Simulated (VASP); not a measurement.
# Atoms in CoO

CoO (space group I4/mmm, No. 139); a = 2.869 Å and c = 4.226 Å. Cell and atoms were relaxed with PBEsol with D3(BJ) dispersion in VASP.

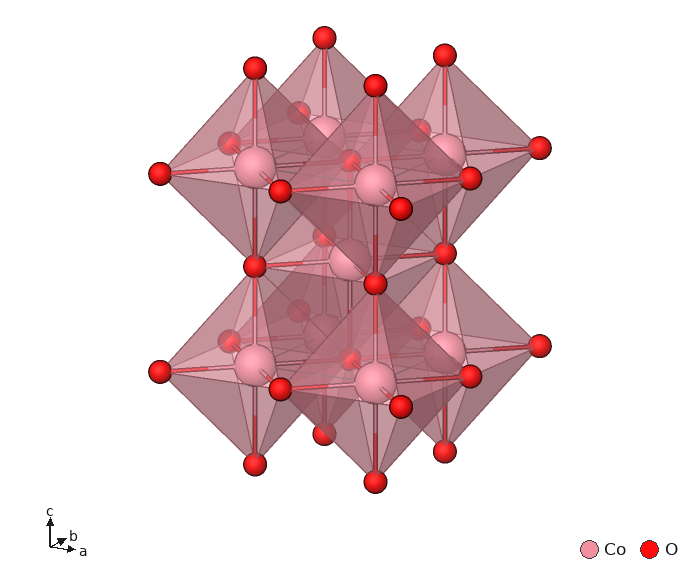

The Co atoms sit inside the shaded polyhedra. The frame is the conventional cell. Atoms beyond the cell are drawn where they complete the neighbours of those inside.

Each Co has six O neighbours, 2.03–2.11 Å away, at the corners of an octahedron. The CoO₆ octahedra share edges and corners with one another. Each O is bound to six Co. Taken together, the bonds run through the whole crystal in three dimensions.

With 2 formula units in a cell of 34.8 Å³ the density is 7.15 g/cm³. The relaxed cell's volume is 10.2 % smaller than the measured one.

The run (VASP, cell relaxation, PBEsol+D3(BJ), spin-polarised, CoO, 4 atoms, k-mesh 9×9×9, cutoff 560 eV) took 13 min on 4 MPI ranks of AMD EPYC 7R43 (Zen 3), shared host.
